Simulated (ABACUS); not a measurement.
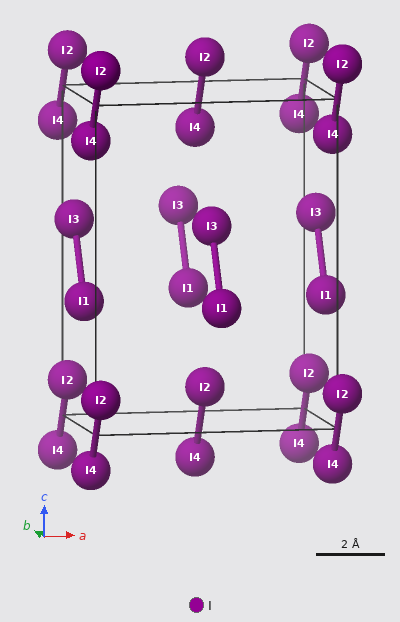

Figure 1. The input geometry (ball-and-stick view of the cell 2 times as large as that of the calculation, set on its symmetry axes, seen slightly off an axis; atoms are numbered from 1 in the order of the input). An atom can appear more than once, as a periodic image.

Run report: I, band-structure run (part 1 of 2)

- system: I (4 atoms in the cell)
- method: Kohn-Sham DFT of a periodic cell, r2SCAN, SG15 ONCV 1.2 PBE, no spin polarisation (ABACUS 3.10.1)

The structure derives from an entry of the Crystallography Open Database. It belongs to a series of runs on one base structure; here: bands on the converged density.

### The input
```
INPUT_PARAMETERS
suffix              I
calculation         nscf
basis_type          pw
pseudo_dir          ./
symmetry            -1
dft_functional      MGGA_X_R2SCAN+MGGA_C_R2SCAN
ecutwfc             82.0
pseudo_rcut         7
nspin               1
nbands              47
ks_solver           dav
smearing_method     fd
smearing_sigma      0.00367493
scf_thr             1e-08
scf_nmax            100
mixing_type         broyden
mixing_beta         0.7
mixing_tau          1
init_chg            file
pw_diag_thr         1e-07
out_band            1
kpar                4
```

### File STRU
```
ATOMIC_SPECIES
I 126.9045 I_ONCV_PBE-1.2.upf

LATTICE_CONSTANT
1.8897261246

LATTICE_VECTORS
3.6350350000 -2.3950200000 0.0000000000
3.6350350000 2.3950200000 0.0000000000
0.0000000000 0.0000000000 9.7934400000

ATOMIC_POSITIONS
Direct

I
0.0
4
0.6493000000 0.3507000000 0.3844000000 1 1 1
0.1493000000 0.8507000000 0.1156000000 1 1 1
0.3507000000 0.6493000000 0.6156000000 1 1 1
0.8507000000 0.1493000000 0.8844000000 1 1 1
```

### File KPT
```
K_POINTS
14
Line
0.00000000 0.00000000 0.00000000 10 // G
0.35852783 -0.35852783 0.00000000 10 // X
0.00000000 -0.50000000 0.00000000 10 // S
0.00000000 -0.50000000 -0.50000000 10 // R
0.35852783 -0.35852783 -0.50000000 10 // A
0.00000000 0.00000000 -0.50000000 10 // Z
0.00000000 0.00000000 0.00000000 10 // G
-0.50000000 -0.50000000 0.00000000 10 // Y
-0.35852783 -0.64147217 0.00000000 10 // X1
-0.35852783 -0.64147217 -0.50000000 10 // A1
-0.50000000 -0.50000000 -0.50000000 10 // T
-0.50000000 -0.50000000 0.00000000 1 // Y
0.00000000 0.00000000 -0.50000000 10 // Z
-0.50000000 -0.50000000 -0.50000000 1 // T
```

Run on 4 threads of Intel Xeon @ 2.50GHz (Skylake/Cascade Lake), 189 GiB of memory available, shared host.

Command:
```bash
OMP_NUM_THREADS=1 mpirun -np 4 abacus > log
```

### What the program printed
```
ABACUS v3.10.1

               Atomic-orbital Based Ab-initio Computation at UStc

 ------------------------------------------------------------------------------------

 READING GENERAL INFORMATION
                           global_out_dir = OUT.I/
                           global_in_card = INPUT
                               pseudo_dir = ./
                              orbital_dir =
                                    DSIZE = 4
                                    GSIZE = 1

 READING UNITCELL INFORMATION
                                    ntype = 1
                  lattice constant (Bohr) = 1.88973
              lattice constant (Angstrom) = 1

 READING ATOM TYPE 1
                               atom label = I
                      L=0, number of zeta = 1
                      L=1, number of zeta = 1
                      L=2, number of zeta = 1
             number of atom for this type = 4

                        TOTAL ATOM NUMBER = 4
DIRECT COORDINATES
    atom                   x                   y                   z     mag                  vx                  vy                  vz
taud_I1            0.6493000000        0.3507000000        0.3844000000  0.0000        0.0000000000        0.0000000000        0.0000000000
taud_I2            0.1493000000        0.8507000000        0.1156000000  0.0000        0.0000000000        0.0000000000        0.0000000000
taud_I3            0.3507000000        0.6493000000        0.6156000000  0.0000        0.0000000000        0.0000000000        0.0000000000
taud_I4            0.8507000000        0.1493000000        0.8844000000  0.0000        0.0000000000        0.0000000000        0.0000000000

                          Volume (Bohr^3) = 1150.75
                             Volume (A^3) = 170.523

 Lattice vectors: (Cartesian coordinate: in unit of a_0)
             +3.63503            -2.39502                  +0
             +3.63503            +2.39502                  +0
                   +0                  +0            +9.79344
 Reciprocal vectors: (Cartesian coordinate: in unit of 2 pi/a_0)
             +0.13755           -0.208767                  +0
             +0.13755           +0.208767                  -0
                   -0                  -0           +0.102109
 The esolver type has been set to : ksdft_pw

                PAO radial cut off (Bohr) = 7

 Read in pseudopotential file is I_ONCV_PBE-1.2.upf
                     pseudopotential type = NC
          exchange-correlation functional = PBE
                 nonlocal core correction = 0
                        valence electrons = 17
                                     lmax = 2
                           number of zeta = 0
                     number of projectors = 6
                           L of projector = 0
                           L of projector = 0
                           L of projector = 1
                           L of projector = 1
                           L of projector = 2
                           L of projector = 2
 XC functional updated to : MGGA_X_R2SCAN+MGGA_C_R2SCAN
          exchange-correlation functional = MGGA_X_R2SCAN+MGGA_C_R2SCAN
     initial pseudo atomic orbital number = 0

 SETUP THE ELECTRONS NUMBER
             electron number of element I = 17
       total electron number of element I = 68
            AUTOSET number of electrons:  = 68
                           occupied bands = 34
                                   NBANDS = 47
                                   NLOCAL = 36

%%%%%%%%%%%%%%%%%%%%%%%%%%%%%%%%%%%%%%%%%%%%%%%%%%%%%%%%%%%%%%%%%%%%%%%%%%%%%%%%%%%%%%%%%%%%%%%%%%%%%%%%%%
 Warning: the number of valence electrons in pseudopotential > 7 for I: [Kr] 4d10 5s2 5p5
 Pseudopotentials with additional electrons can yield (more) accurate outcomes, but may be less efficient.
 If you're confident that your chosen pseudopotential is appropriate, you can safely ignore this warning.
%%%%%%%%%%%%%%%%%%%%%%%%%%%%%%%%%%%%%%%%%%%%%%%%%%%%%%%%%%%%%%%%%%%%%%%%%%%%%%%%%%%%%%%%%%%%%%%%%%%%%%%%%%

 SETUP THE PLANE WAVE BASIS
 energy cutoff for charge/potential (unit:Ry) = 328
            fft grid for charge/potential = [ 48, 48, 108 ]
                        fft grid division = [ 1, 1, 1 ]
        big fft grid for charge/potential = [ 48, 48, 108 ]
                                     nbxx = 248832
                                     nrxx = 248832

 SETUP PLANE WAVES FOR CHARGE/POTENTIAL
                    number of plane waves = 115471
                         number of sticks = 1621

 PARALLEL PW FOR CHARGE/POTENTIAL
     PROC   COLUMNS(POT)             PW
        1           1621         115471
 --------------- sum -------------------
        1           1621         115471
                            number of |g| = 15346
                                  max |g| = 29.6681
                                  min |g| = 0

----------- Double Check Mixing Parameters Begin ------------
mixing_type: broyden
mixing_beta: 0.7
mixing_gg0: 1
mixing_gg0_min: 0.1
mixing_ndim: 8
----------- Double Check Mixing Parameters End ------------

 SETUP K-POINTS
                                    nspin = 1
                                   nkstot = 122
K-POINTS DIRECT COORDINATES
 KPOINTS    DIRECT_X    DIRECT_Y    DIRECT_Z  WEIGHT
       1  0.00000000  0.00000000  0.00000000  1.0000
       2  0.03585278 -0.03585278  0.00000000  1.0000
       3  0.07170557 -0.07170557  0.00000000  1.0000
       4  0.10755835 -0.10755835  0.00000000  1.0000
       5  0.14341113 -0.14341113  0.00000000  1.0000
       6  0.17926391 -0.17926391  0.00000000  1.0000
       7  0.21511670 -0.21511670  0.00000000  1.0000
       8  0.25096948 -0.25096948  0.00000000  1.0000
       9  0.28682226 -0.28682226  0.00000000  1.0000
      10  0.32267505 -0.32267505  0.00000000  1.0000
      11  0.35852783 -0.35852783  0.00000000  1.0000
      12  0.32267505 -0.37267505  0.00000000  1.0000
      13  0.28682226 -0.38682226  0.00000000  1.0000
      14  0.25096948 -0.40096948  0.00000000  1.0000
      15  0.21511670 -0.41511670  0.00000000  1.0000
      16  0.17926391 -0.42926391  0.00000000  1.0000
      17  0.14341113 -0.44341113  0.00000000  1.0000
      18  0.10755835 -0.45755835  0.00000000  1.0000
      19  0.07170557 -0.47170557  0.00000000  1.0000
      20  0.03585278 -0.48585278  0.00000000  1.0000
      21  0.00000000 -0.50000000  0.00000000  1.0000
      22  0.00000000 -0.50000000 -0.05000000  1.0000
      23  0.00000000 -0.50000000 -0.10000000  1.0000
      24  0.00000000 -0.50000000 -0.15000000  1.0000
      25  0.00000000 -0.50000000 -0.20000000  1.0000
      26  0.00000000 -0.50000000 -0.25000000  1.0000
      27  0.00000000 -0.50000000 -0.30000000  1.0000
      28  0.00000000 -0.50000000 -0.35000000  1.0000
      29  0.00000000 -0.50000000 -0.40000000  1.0000
      30  0.00000000 -0.50000000 -0.45000000  1.0000
[... 92 further k points ...]

           k-point number in this process = 31
       minimum distributed K point number = 30

[... K-POINTS CARTESIAN COORDINATES: 31 rows ...]

[... K-POINTS DIRECT COORDINATES: 31 rows ...]

 SETUP PLANE WAVES FOR WAVE FUNCTIONS
     energy cutoff for wavefunc (unit:Ry) = 82
              fft grid for wave functions = [ 48, 48, 108 ]
                    number of plane waves = 16957
                         number of sticks = 449

 PARALLEL PW FOR WAVE FUNCTIONS
     PROC   COLUMNS(POT)             PW
        1            449          16957
 --------------- sum -------------------
        1            449          16957

 SETUP NONLOCAL PSEUDOPOTENTIALS IN PLANE WAVE BASIS
 I non-local projectors:
 projector 1 L=0
 projector 2 L=0
 projector 3 L=1
 projector 4 L=1
 projector 5 L=2
 projector 6 L=2
      TOTAL NUMBER OF NONLOCAL PROJECTORS = 72

 Init Non-Local PseudoPotential table :
 Init Non-Local-Pseudopotential done.

                                     npwx = 14466

 -------------------------------------------
 NONSELF-CONSISTENT
 -------------------------------------------
                                 init_chg = file
 try to read charge from file
 Read in the charge density: OUT.I//I-CHARGE-DENSITY.restart
 try to read kinetic energy density from file
 Read in the kinetic energy density: OUT.I//I-TAU-DENSITY.restart

 PW ALGORITHM --------------- ION=   1  ELEC=   1--------------------------------

 k(1/122) Iter steps (avg)=25 threshold=1e-07

 k(2/122) Iter steps (avg)=25 threshold=1e-07
 k(3/122) Iter steps (avg)=29 threshold=1e-07
 k(4/122) Iter steps (avg)=26 threshold=1e-07
 k(5/122) Iter steps (avg)=31 threshold=1e-07
 k(6/122) Iter steps (avg)=33 threshold=1e-07
 k(7/122) Iter steps (avg)=25 threshold=1e-07
 k(8/122) Iter steps (avg)=27 threshold=1e-07
 k(9/122) Iter steps (avg)=25 threshold=1e-07
 k(10/122) Iter steps (avg)=24 threshold=1e-07
 k(11/122) Iter steps (avg)=27 threshold=1e-07
 k(12/122) Iter steps (avg)=28 threshold=1e-07
 k(13/122) Iter steps (avg)=24 threshold=1e-07

 k(14/122) Iter steps (avg)=24 threshold=1e-07

 k(15/122) Iter steps (avg)=22 threshold=1e-07
 k(16/122) Iter steps (avg)=26 threshold=1e-07
 k(17/122) Iter steps (avg)=26 threshold=1e-07
 k(18/122) Iter steps (avg)=30 threshold=1e-07
 k(19/122) Iter steps (avg)=31 threshold=1e-07
 k(20/122) Iter steps (avg)=32 threshold=1e-07

 k(21/122) Iter steps (avg)=29 threshold=1e-07

 k(22/122) Iter steps (avg)=27 threshold=1e-07
 k(23/122) Iter steps (avg)=26 threshold=1e-07
 k(24/122) Iter steps (avg)=23 threshold=1e-07
 k(25/122) Iter steps (avg)=20 threshold=1e-07
 k(26/122) Iter steps (avg)=22 threshold=1e-07
 k(27/122) Iter steps (avg)=22 threshold=1e-07
 k(28/122) Iter steps (avg)=25 threshold=1e-07
 k(29/122) Iter steps (avg)=22 threshold=1e-07
 k(30/122) Iter steps (avg)=28 threshold=1e-07
 k(31/122) Iter steps (avg)=29 threshold=1e-07
[... levels at 31 k points of this process ...]

 Density error is 0.00000000000
                          Error Threshold = 1.00000000000e-07
----------------------------------------------------------
     Energy           Rydberg                 eV
```

The ABACUS run behind this: 4 atoms in its input, one SCF iteration, on 4 MPI ranks of Intel Xeon at 2.5 GHz (Skylake/Cascade Lake).
